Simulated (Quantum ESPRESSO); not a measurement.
# Magnetic state of LaCo2P2 from several starts

Wanted: the moments of LaCo2P2 and the energy of each order that was tried.

Method: PBE; plane waves with GBRV 1.5 PBE potentials, no spin-orbit coupling, in Quantum ESPRESSO 7.5.

Experimental background.

For LaCo2P2, tetragonal ThCr2Si2-type (polycrystalline, earlier study), “Co-existence of short- and long-range magnetic order in LaCo2P2” (2021, arxiv:2107.02560) quotes earlier work: moment (ordered moment per Co, perpendicular to [001]) 0.44 ± 0.03 μB [Literature value from an earlier neutron study; in-plane direction not resolved by powder …].

Report form: the programs' logs are mostly left out.

### 1. Set-up

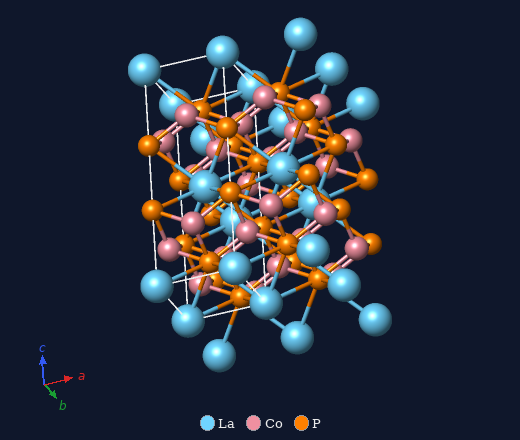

The cell as given, from a free direction (lanthanum blue, cobalt pink, phosphorus orange). 2×2×1 cells are drawn. This picture shows the conventional cell, with its axes. Some periodic images of atoms are drawn too.

The cell comes from Materials Project 2023-11-01, a database of computed structures, and need not be the stable phase.

### 2. Start 1: ferro ++

The signs are those of the starting moments on the seeded atoms, the atoms that are given a moment.

File pw.in:

```
&CONTROL
  calculation = 'scf'
  prefix = 'pwscf'
  outdir = './tmp'
  pseudo_dir = './pseudo'
  disk_io = 'nowf'
/
&SYSTEM
  ibrav = 0
  celldm(1) = 8
  nat = 5
  ntyp = 3
  ecutwfc = 40
  ecutrho = 280
  nbnd = 39
  occupations = 'smearing'
  smearing = 'fd'
  degauss = 0.00734986
  nspin = 2
  starting_magnetization(1) = 0
  starting_magnetization(2) = 0.1176
  starting_magnetization(3) = 0
/
&ELECTRONS
  conv_thr = 1d-08
  electron_maxstep = 150
  mixing_beta = 0.3
/
ATOMIC_SPECIES
La    138.9055 la_pbe_v1.uspp.F.UPF
Co     58.9332 co_pbe_v1.2.uspp.F.UPF
P      30.9738 p_pbe_v1.5.uspp.F.UPF
CELL_PARAMETERS alat
  -0.4488546757941    0.4488546757941    1.3008520395518
   0.4488546757941   -0.4488546757941    1.3008520395518
   0.4488546757941    0.4488546757941   -1.3008520395518
ATOMIC_POSITIONS crystal
La      0.0000000000    0.0000000000    0.0000000000
Co      0.7500000000    0.2500000000    0.5000000000
Co      0.2500000000    0.7500000000    0.5000000000
P       0.3503490900    0.3503490900    0.0000000000
P       0.6496509100    0.6496509100    0.0000000000
K_POINTS automatic
10 10 10 0 0 0
```

Command:

```sh
$ OMP_NUM_THREADS=1 mpirun -n 4 pw.x -nk 4 -in pw.in > pw.out
```

The job ended after 5.8 min (4 MPI ranks of Arm Neoverse V1, shared host; peak memory 1.1 GiB).

Spin moment in the atom's sphere by atom:

```tsv
atom	spin moment in the atom's sphere (μB)
La1	0.013
Co2	0.494
Co3	0.494
P4	0.005
P5	0.005
```

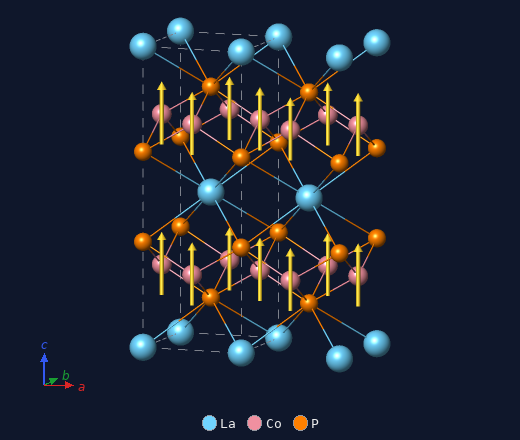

Spin moment in the atom's sphere as arrows, the longest 0.494 μB. Up and down stand for the sign. Arrows give size and sign along the axis of quantisation, drawn up and down the page. 2×1×1 conventional cells are drawn. Some periodic images of atoms are drawn too.

Read from the output:

```
smearing term TS       : 0.1212 eV
magnetization          : 1.025 μB
absolute magnetization : 1.139 μB
final state            : ferromagnetic
```

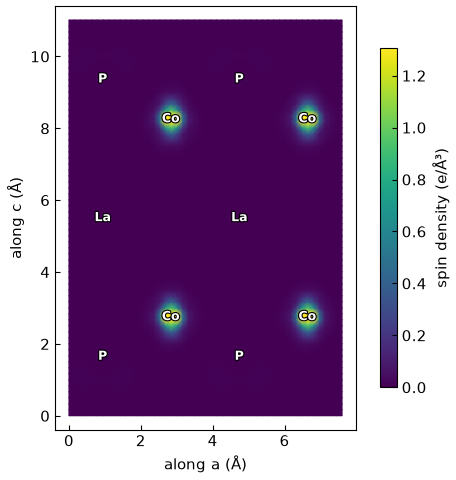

Spin density in the ac plane of the conventional cell at fractional y = 0.000, with atoms of La and Co and P within 0.2 Å of it. The map starts off the cell's origin, so that atoms lie inside it.

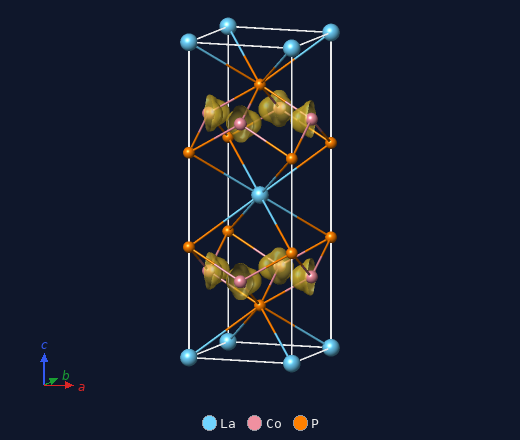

Surface of spin density = 0.11 e/Å³, which holds about 70 % of the integral of its size.

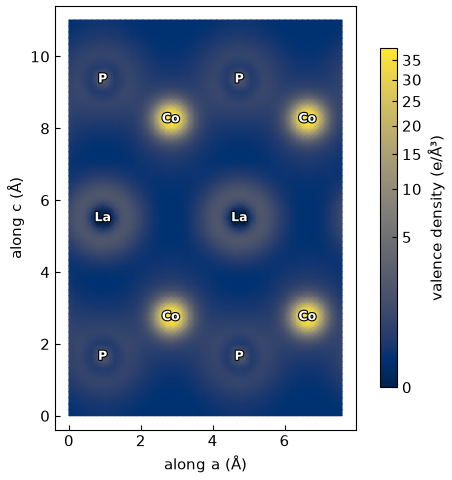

Valence density in the ac plane of the conventional cell at fractional y = 0.000, with atoms of La and Co and P within 0.2 Å of it. It is the smooth field of the valence electrons, not physical close to the nuclei. The map starts off the cell's origin, so that atoms lie inside it. The colour scale is stretched toward low values.

### 3. Run 2 (antiferro +−)

pw.in: that of step 2 with these lines changed.

```diff
@@ -11,6 +11,6 @@
   nat = 5
-  ntyp = 3
+  ntyp = 4
   ecutwfc = 40
   ecutrho = 280
-  nbnd = 39
+  nbnd = 37
   occupations = 'smearing'
@@ -21,3 +21,4 @@
   starting_magnetization(2) = 0.1176
-  starting_magnetization(3) = 0
+  starting_magnetization(3) = -0.1176
+  starting_magnetization(4) = 0
 /
@@ -30,3 +31,4 @@
 La    138.9055 la_pbe_v1.uspp.F.UPF
-Co     58.9332 co_pbe_v1.2.uspp.F.UPF
+Co1    58.9332 co_pbe_v1.2.uspp.F.UPF
+Co2    58.9332 co_pbe_v1.2.uspp.F.UPF
 P      30.9738 p_pbe_v1.5.uspp.F.UPF
@@ -38,4 +40,4 @@
 La      0.0000000000    0.0000000000    0.0000000000
-Co      0.7500000000    0.2500000000    0.5000000000
-Co      0.2500000000    0.7500000000    0.5000000000
+Co1     0.7500000000    0.2500000000    0.5000000000
+Co2     0.2500000000    0.7500000000    0.5000000000
 P       0.3503490900    0.3503490900    0.0000000000
```

It took 8.6 min on 4 MPI ranks; peak memory 1.2 GiB; 34 min of CPU time.

Spin moment in the atom's sphere by atom:

```tsv
atom	spin moment in the atom's sphere (μB)
La1	0.0000
Co2	-0.0001
Co3	0.0006
P4	0.0000
P5	0.0000
```

Numbers from this step:

```
smearing term TS       : 0.1723 eV
magnetization          : 0 μB
absolute magnetization : 0 μB
final state            : non-magnetic
```

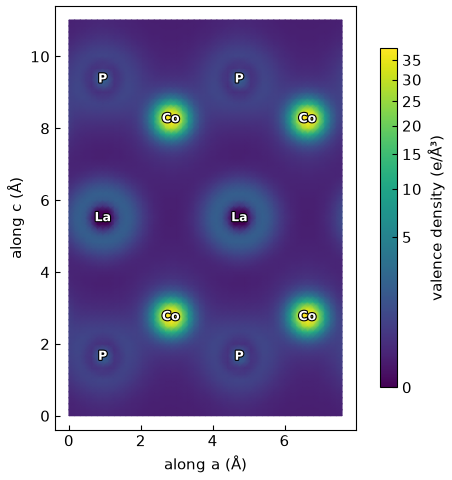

Valence density in the ac plane of the conventional cell at fractional y = 0.000, with atoms of La and Co and P within 0.2 Å of it. It is the smooth field of the valence electrons, not physical close to the nuclei. The map starts off the cell's origin, so that atoms lie inside it. The colour scale is stretched toward low values.

### 4. Run 3, typed as no spin polarisation

File pw.in:

```
&CONTROL
  calculation = 'scf'
  prefix = 'pwscf'
  outdir = './tmp'
  pseudo_dir = './pseudo'
  disk_io = 'nowf'
/
&SYSTEM
  ibrav = 0
  celldm(1) = 8
  nat = 5
  ntyp = 3
  ecutwfc = 40
  ecutrho = 280
  nbnd = 37
  occupations = 'smearing'
  smearing = 'fd'
  degauss = 0.00734986
/
&ELECTRONS
  conv_thr = 1d-08
  electron_maxstep = 150
  mixing_beta = 0.3
/
ATOMIC_SPECIES
La    138.9055 la_pbe_v1.uspp.F.UPF
Co     58.9332 co_pbe_v1.2.uspp.F.UPF
P      30.9738 p_pbe_v1.5.uspp.F.UPF
CELL_PARAMETERS alat
  -0.4488546757941    0.4488546757941    1.3008520395518
   0.4488546757941   -0.4488546757941    1.3008520395518
   0.4488546757941    0.4488546757941   -1.3008520395518
ATOMIC_POSITIONS crystal
La      0.0000000000    0.0000000000    0.0000000000
Co      0.7500000000    0.2500000000    0.5000000000
Co      0.2500000000    0.7500000000    0.5000000000
P       0.3503490900    0.3503490900    0.0000000000
P       0.6496509100    0.6496509100    0.0000000000
K_POINTS automatic
10 10 10 0 0 0
```

Run time: 3 min. Hardware: 4 MPI ranks; peak memory 0.6 GiB; 12 min of CPU time.

Numbers from this step:

```
smearing term TS : 0.1723 eV
final state      : non-magnetic (no spin polarisation)
```

### 5. What a mistake does

One input was spoiled on purpose, to see how the program answers.

File pw.in:

```
&CONTROL
  calculation = 'scf'
  prefix = 'pwscf'
  outdir = './tmp'
  pseudo_dir = './pseudo'
  disk_io = 'nowf'
/
&SYSTEM
  ibrav = 0
  nat = 5
  ntyp = 3
  ecutwfc = 40
  ecutrho = 280
  nbnd = 39
  occupations = 'smearing'
  smearing = 'fd'
  degauss = 0.00734986
  nspin = 2
  starting_magnetization(1) = 0
  starting_magnetization(2) = 0.1176
  starting_magnetization(3) = 0
&ELECTRONS
  conv_thr = 1d-08
  electron_maxstep = 60
  mixing_beta = 0.3
/
ATOMIC_SPECIES
La    138.9055 la_pbe_v1.uspp.F.UPF
Co     58.9332 co_pbe_v1.2.uspp.F.UPF
P      30.9738 p_pbe_v1.5.uspp.F.UPF
CELL_PARAMETERS angstrom
  -1.9001893235    1.9001893235    5.5070500327
   1.9001893235   -1.9001893235    5.5070500327
   1.9001893235    1.9001893235   -5.5070500327
ATOMIC_POSITIONS crystal
La      0.0000000000    0.0000000000    0.0000000000
Co      0.7500000000    0.2500000000    0.5000000000
Co      0.2500000000    0.7500000000    0.5000000000
P       0.3503490900    0.3503490900    0.0000000000
P       0.6496509100    0.6496509100    0.0000000000
K_POINTS automatic
10 10 10 0 0 0
```

The job ended after 0.49 s (4 MPI ranks; peak memory 0.08 GiB).

The input was rejected at the start.

The program's message: “read_namelists (1): bad line in namelist &system: "&ELECTRONS" (error could be in the previous line)”

The fault put into the input: a namelist without its slash.

### 6. Energies of the orders

An order is kept where moments of 0.15 μB or more survive with the typed signs; meshes match where a doubled cell samples the same k points as the first cell.

Orders:

```tsv
start	final state	typed order kept	energy over the lowest (meV a seeded atom)	largest site moment (μB)	net moment (μB a cell of the first run)	mesh matched	CPU time (s)
ferro ++	ferromagnetic	yes	0	0.4941	1.025	yes	1396
antiferro +-	non-magnetic	no	12.6	6.34e-4	7.01e-4	yes	2062
no spin polarisation	non-magnetic	-	12.55	0	0	yes	709.4
```

### 7. The lowest state again, with its states saved

pw.in: that of step 5 with these lines changed.

```diff
@@ -5,3 +5,3 @@
   pseudo_dir = './pseudo'
-  disk_io = 'nowf'
+  disk_io = 'low'
 /
@@ -9,2 +9,3 @@
   ibrav = 0
+  celldm(1) = 8
   nat = 5
@@ -13,3 +14,3 @@
   ecutrho = 280
-  nbnd = 39
+  nbnd = 43
   occupations = 'smearing'
@@ -21,5 +22,6 @@
   starting_magnetization(3) = 0
+/
 &ELECTRONS
   conv_thr = 1d-08
-  electron_maxstep = 60
+  electron_maxstep = 150
   mixing_beta = 0.3
@@ -30,6 +32,6 @@
 P      30.9738 p_pbe_v1.5.uspp.F.UPF
-CELL_PARAMETERS angstrom
-  -1.9001893235    1.9001893235    5.5070500327
-   1.9001893235   -1.9001893235    5.5070500327
-   1.9001893235    1.9001893235   -5.5070500327
+CELL_PARAMETERS alat
+  -0.4488546757941    0.4488546757941    1.3008520395518
+   0.4488546757941   -0.4488546757941    1.3008520395518
+   0.4488546757941    0.4488546757941   -1.3008520395518
 ATOMIC_POSITIONS crystal
```

Wall time 5.6 min (4 MPI ranks); peak memory 1.2 GiB.

Read from the output:

```
smearing term TS       : 0.1212 eV
magnetization          : 1.025 μB
absolute magnetization : 1.139 μB
final state            : ferromagnetic
largest moment         : 0.4941 μB
```

### 8. Löwdin moments

projwfc.x projects the saved states on orthogonalised atomic orbitals of the pseudopotential files.

Run time: 5.1 s. Hardware: 4 MPI ranks; peak memory 0.44 GiB.

```tsv
atom	moment in the sphere (μB)	Löwdin moment (μB)	Löwdin charge (e)
La1	0.013	0.021	11.077
Co2	0.494	0.491	17.629
Co3	0.494	0.491	17.629
P4	0.005	0.020	4.205
P5	0.005	0.020	4.205
```

### 9. What came out

```json
{"lowest state found": "ferromagnetic (from ferro ++)", "largest site moment": "0.494 μB", "state without moments": "12.5 meV a seeded atom higher"}
```

**Reading.** At this level spin polarisation gains little. 1 start lost its moments. The largest moment reads 0.49 μB in the sphere and 0.49 μB by Löwdin projection; a site moment hangs on how space is shared out. Only these 3 starts were compared; other wavevectors, canted and longer-period orders were not. A computed site moment is spin alone and hangs on the region that is counted: the program's spheres do not touch and miss the tail of the moment. Measured moments hold any orbital part as well, and belong to the order of the sample, which need not be the order of this run. Energies are free energies at an electronic temperature of 1160 K, which lowers moments and differences where the moments are itinerant.

Comparison with the measured values:

| quantity | measured | in the sphere | Löwdin |
| --- | --- | --- | --- |
| moment (Co) (μB) | 0.44 | 0.49 (+12.3 %) | 0.49 (+11.6 %) |

Measured values from arxiv:2107.02560 (2021).

**Verdict.** For the moment, of the levels listed nearest comes Löwdin (+11.6 %) and farthest in the sphere (+12.3 %). No cell relaxation is part of this session.

[Logs and program files are shortened in this print: banners, set-up blocks, solver, clock and traceback lines can be left out without a mark of their own.]

[Logs are printed without paths, hosts, clocks, repeated set-up lines and the standing remarks that a program may print on its own settings, such as how far it seeks lower states.]

[Hosts, paths, dates, database ids (printed as entryN), source tags and the programs' standing remarks are cut or masked in the printed files.]

[Where a cell is said to come from a database of computed structures, the database is the Materials Project.]
